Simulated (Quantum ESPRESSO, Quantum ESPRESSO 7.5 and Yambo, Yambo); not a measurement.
# Excitons of TePb (Fm-3m) on ever denser meshes

Aim: follow the lowest exciton of TePb (Fm-3m) as the mesh is refined.

Program: Quantum ESPRESSO 7.5 and Yambo 5.3.0. Level of theory: PBE and many-body steps on it, plane waves. Results are calculated unless marked as measured.

## (1) The starting structure

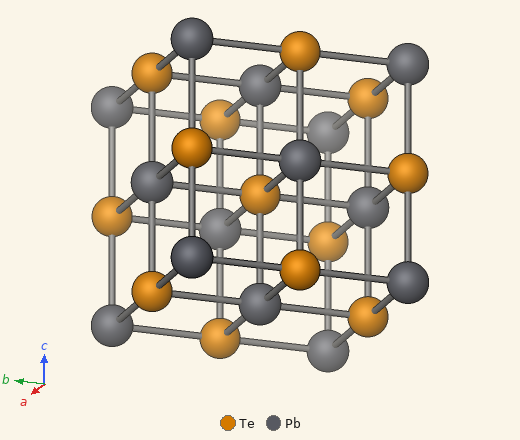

The starting structure, seen from a free direction (tellurium orange, lead dark grey). This picture shows the conventional cell, with its axes. Some periodic images of atoms are drawn too.

Structure file:

```cif
data_structure
_symmetry_space_group_name_H-M 'Fm-3m'
_symmetry_Int_Tables_number 225
_cell_length_a 6.4620
_cell_length_b 6.4620
_cell_length_c 6.4620
_cell_angle_alpha 90.000
_cell_angle_beta 90.000
_cell_angle_gamma 90.000
_cell_volume 269.84
loop_
_atom_site_label
_atom_site_type_symbol
_atom_site_symmetry_multiplicity
_atom_site_Wyckoff_symbol
_atom_site_fract_x
_atom_site_fract_y
_atom_site_fract_z
_atom_site_occupancy
Te1 Te 4 b 0.50000 0.00000 0.00000 1
Pb1 Pb 4 a 0.00000 0.00000 0.00000 1
```

The cell and positions come from the Crystallography Open Database and are kept as given unless a step says otherwise. Spin-orbit coupling is left out unless a step names it.

## (2) Empty states on the mesh, 4×4×4 mesh, 122 bands

This step: Quantum ESPRESSO 7.5; DFT, PBE, plane waves, norm-conserving pseudopotentials.

The sums over transitions need many empty states on a uniform mesh; this step solves for them.

pw.in reads:

```
&control
  calculation = 'nscf'
  prefix = 'x'
  outdir = 'o'
  pseudo_dir = 'pseudo'
/
&system
  ibrav = 0
  nat = 2
  ntyp = 2
  ecutwfc = 88.0
  nbnd = 122
  force_symmorphic = .true.
/
&electrons
  conv_thr = 1e-9
  electron_maxstep = 80
  diago_full_acc = .true.
  diago_thr_init = 5e-6
/
ATOMIC_SPECIES
  Te 127.6 Te.upf
  Pb 207.2 Pb.upf
CELL_PARAMETERS angstrom
  -0.0000000000 3.2310000000 3.2310000000
  3.2310000000 0.0000000000 3.2310000000
  3.2310000000 3.2310000000 0.0000000000
ATOMIC_POSITIONS crystal
  Te 0.5000000000 0.5000000000 0.5000000000
  Pb 0.0000000000 0.0000000000 0.0000000000
K_POINTS automatic
  4 4 4 0 0 0
```

Run with:

```bash
> OMP_NUM_THREADS=1 mpirun -n 8 pw.x -nk 4 -in pw.in > pw.out
```

The log of the run:

```text
Program PWSCF v.7.5 starts

     This program is part of the open-source Quantum ESPRESSO suite
     for quantum simulation of materials; please cite
         "P. Giannozzi et al., J. Phys.:Condens. Matter 21 395502 (2009);
         "P. Giannozzi et al., J. Phys.:Condens. Matter 29 465901 (2017);
         "P. Giannozzi et al., J. Chem. Phys. 152 154105 (2020);
     in publications or presentations arising from this work. More details at

     Atomic positions and unit cell read from directory:
     o/x.save/

     Message from routine setup:
[...]
-148.2927-129.0559 -98.3157 -98.3157 -98.3157 -70.7414 -70.7414 -70.7414
[...]
50.5798  50.7816  50.7900  51.1803  51.1803  53.0529  53.0529  53.1884
     [... 4 further rows ...]
    72.5589  73.1730  73.1730  73.9039  75.3660  75.3660  75.4146  76.2498
    76.8138  76.8140

          k = 0.3536 0.0000 0.0000 (  6374 PWs)   bands (ev):

     [... further k-points ...]

     highest occupied, lowest unoccupied level (ev):    10.5849   11.3227

     XML data file, pseudopotentials, collected wavefunctions

=------------------------------------------------------------------------------=
   JOB DONE.
=------------------------------------------------------------------------------=
```

Wall time 12 s (8 MPI ranks of Arm Neoverse V1, shared host); peak memory 0.66 GiB.

Numbers from this step:

| Property | Result |
| --- | --- |
| gap | 0.7378 eV |
| k of the valence top | 0, 0, -0.5 |
| k of the conduction bottom | 0, 0, -0.5 |
| least direct gap | 0.7378 eV |
| k points computed | 8 |
| lowest point of the top converged band, above the valence top | 63.8425 eV |

On this mesh the gap is 0.738 eV.

The density comes from a self-consistent run that is not shown.

## (3) Conversion and set-up

This step: Yambo 5.3.0; conversion and set-up on PBE, plane waves, norm-conserving pseudopotentials.

The states are converted to the many-body program's format and the q mesh is built.

Run with:

```bash
> (cd o/x.save; p2y > p2y.log; mv SAVE ../..); yambo > setup.log
```

The log of the run:

```text
 Yambo, version 5.3.0

 [02] CORE Variables Setup
 =========================

  [02.01] Unit cells
  ==================

  Cell kind             :  FCC
  Atoms in the cell     :  Te  Pb
  number of Te atoms    :  1
  number of Pb atoms    :  1

  List of atomic masses
  Mass of Te    :  127.6000
  Mass of Pb    :  207.2000

  List of atomic coordinates    : [cc]
  Te1       :  6.105705  6.105705  6.105705  order 1
  Pb1       :  0.000000  0.000000  0.000000  order 2

  Alat factors          :  6.105705  6.105705  6.105705 [a.u.]
  Direct lattice volume :  455.2369 [a.u.]
[...]
==========================================

 IBZ Q-points                                      :   8
 BZ  Q-points                                      :   64

 K/Q-points units:
 rlu = crystal or reduced units; cc = cartesian coordinates; iku = interal k-units

 Q [1]          [rlu]:  0.000000  0.000000  0.000000
 Q [2]          [rlu]:  0.12654E-17  0.12654E-17  0.25000
 Q [3]          [rlu]: -0.25308E-17 -0.25308E-17 -0.50000
[...]
Q [7]          [rlu]: -0.14476E-16 -0.50000     -0.50000
 Q [8]          [rlu]:  0.250000 -0.500000 -0.250000

  [03.01] X indexes
  =================

   [03.01.01] Sigma indexes
   ========================

 [06] Game Over & Game summary
```

## (4) Screening and self-energy, 4×4×4 mesh, 122 bands, screening to 149.7 eV

G0W0 replaces the xc potential by the self-energy, built once from these orbitals. Only a window of levels is corrected, while the sums run over the empty bands that the input names.

This step: G0W0 on PBE, plane waves, norm-conserving pseudopotentials.

gw1.in reads:

```
HF_and_locXC
gw0
dyson
ppa
em1d
rim_cut
RandQpts= 1000000
RandGvec= 1 RL
EXXRLvcs= 88 Ry
VXCRLvcs= 352 Ry
Chimod= "HARTREE"
% BndsRnXp
 1 | 122 |
%
NGsBlkXp= 11 Ry
% LongDrXp
 1 | 1 | 1 |
%
% GbndRnge
 1 | 122 |
%
DysSolver= "n"
ExtendOut
PPAPntXp= 27.21138 eV
% QPkrange
 3 | 3 | 22 | 25 |
 1 | 1 | 22 | 25 |
%
```

Run with:

```bash
> OMP_NUM_THREADS=1 mpirun -n 8 yambo -F gw1.in -J gw1 -C gw1 > gw1.log
```

The log of the run:

```text
 Yambo, version 5.3.0

 [02] CORE Variables Setup
 =========================

  [... cell, symmetries and grids as in the set-up ...]

  [02.05] Energies & Occupations
  ==============================

  [X] === General ===
  [X] Electronic Temperature                        :  0.000000  0.000000 [eV K]
  [X] Bosonic    Temperature                        :  0.000000  0.000000 [eV K]
  [X] Finite Temperature mode                       : no
  [X] El. density                                   :  0.68189E+24 [cm-3]
[...]
QP @ state[ 1 ] b range                          :  22  25
   QP @ state[ 2 ] K range                          :  3  3
   QP @ state[ 2 ] b range                          :  22  25
   GF energies kind                                 : Perdew, Burke & Ernzerhof(X)+Perdew, Burke & Ernzerhof(C)
   GF WF`s kind                                     : Perdew, Burke & Ernzerhof(X)+Perdew, Burke & Ernzerhof(C)
   Xs energies kind                                 : Perdew, Burke & Ernzerhof(X)+Perdew, Burke & Ernzerhof(C)
   Xs WF`s kind                                     : Perdew, Burke & Ernzerhof(X)+Perdew, Burke & Ernzerhof(C)

 [11] Game Over & Game summary
```

This step gave:

| Property | Result |
| --- | --- |
| G0W0 gap on the points computed | 0.8678 eV |
| starting gap on the mesh | 0.7378 eV |
| k of the valence top | 0, 0, -0.5 |
| k of the conduction bottom | 0, 0, -0.5 |
| least direct G0W0 gap on the computed points | 0.8678 eV |

The gap on the mesh goes from 0.74 eV to 0.87 eV, a correction of +0.13 eV.

The gap opens by 0.130 eV; the next steps shift the empty bands rigidly by 0.130 eV.

## (5) Empty states on the mesh, 4×4×4 mesh, 38 bands

This step: Quantum ESPRESSO 7.5; DFT, PBE, plane waves, norm-conserving pseudopotentials.

pw.in: that of step 2 with these lines changed.

```diff
@@ -11,3 +11,3 @@
   ecutwfc = 88.0
-  nbnd = 122
+  nbnd = 38
   force_symmorphic = .true.
```

Run with:

```bash
> OMP_NUM_THREADS=1 mpirun -n 8 pw.x -nk 4 -in pw.in > pw.out
```

The log of the run:

```text
[banner, memory and clock lines left out]
Program PWSCF v.7.5 starts

     Atomic positions and unit cell read from directory:
     o/x.save/

     Message from routine setup:
     using ibrav=0 with symmetry is DISCOURAGED, use correct ibrav instead

     bravais-lattice index     =            0
     lattice parameter (alat)  =       8.6348  a.u.
     unit-cell volume          =     455.2369 (a.u.)^3
     number of atoms/cell      =            2
     number of atomic types    =            2
     number of electrons       =        46.00
[...]
21.4874  25.0244  25.0245  25.6057  29.4066  30.4355

          k =-0.3536-0.3536 0.3536 (  6322 PWs)   bands (ev):

  -148.2927-129.0559 -98.3157 -98.3157 -98.3157 -70.7414 -70.7414 -70.7414
[...]
-6.1175  -6.1175  -0.0035   1.9991   9.6966   9.6966  10.5849  11.3227
    11.8610  11.8610  18.9745  19.8801  19.9346  19.9346  21.1080  21.1080
    25.5325  25.5325  26.6800  26.9439  26.9439  27.2490

          k = 0.3536 0.0000 0.0000 (  6374 PWs)   bands (ev):

     [... further k-points ...]

     highest occupied, lowest unoccupied level (ev):    10.5849   11.3227

     XML data file, pseudopotentials, collected wavefunctions
```

Elapsed: 2.7 s, on 8 MPI ranks; peak memory 0.47 GiB.

This step gave:

| Item | Value |
| --- | --- |
| gap | 0.7378 eV |
| k of the valence top | 0, 0, -0.5 |
| k of the conduction bottom | 0, 0, -0.5 |
| least direct gap | 0.7378 eV |
| k points computed | 8 |
| lowest point of the top converged band, above the valence top | 15.70 eV |

On this mesh the gap is 0.738 eV.

## (6) Conversion and set-up

This step: Yambo 5.3.0; conversion and set-up on PBE, plane waves, norm-conserving pseudopotentials.

Run with:

```bash
> (cd o/x.save; p2y > p2y.log; mv SAVE ../..); yambo > setup.log
```

The log of the run:

```text
 Yambo, version 5.3.0

 [02] CORE Variables Setup
 =========================

  [02.01] Unit cells
  ==================

  Cell kind             :  FCC
  Atoms in the cell     :  Te  Pb
  number of Te atoms    :  1
  number of Pb atoms    :  1

  List of atomic masses
  Mass of Te    :  127.6000
  Mass of Pb    :  207.2000

  List of atomic coordinates    : [cc]
  Te1       :  6.105705  6.105705  6.105705  order 1
  Pb1       :  0.000000  0.000000  0.000000  order 2

  Alat factors          :  6.105705  6.105705  6.105705 [a.u.]
  Direct lattice volume :  455.2369 [a.u.]
[...]
==========================================

 IBZ Q-points                                      :   8
 BZ  Q-points                                      :   64

 K/Q-points units:
 rlu = crystal or reduced units; cc = cartesian coordinates; iku = interal k-units

 Q [1]          [rlu]:  0.000000  0.000000  0.000000
 Q [2]          [rlu]:  0.12654E-17  0.12654E-17  0.25000
 Q [3]          [rlu]: -0.25308E-17 -0.25308E-17 -0.50000
[...]
Q [7]          [rlu]: -0.14476E-16 -0.50000     -0.50000
 Q [8]          [rlu]:  0.250000 -0.500000 -0.250000

  [03.01] X indexes
  =================

   [03.01.01] Sigma indexes
   ========================

 [06] Game Over & Game summary
```

[end of part 1 of 4]

[Paths, hosts, dates, memory and timing lines, banners, echoed tables and standing remarks are left out of the program output.]

[Logs are printed without paths, hosts, clocks, repeated set-up lines and the standing remarks that a program may print on its own settings, such as how far it seeks lower states.]

[Runs of the session that timed out or met a known fault of the program may be left out.]

[Hosts, paths, dates, database ids (printed as entryN), source tags and the programs' standing remarks are cut or masked in the printed files.]
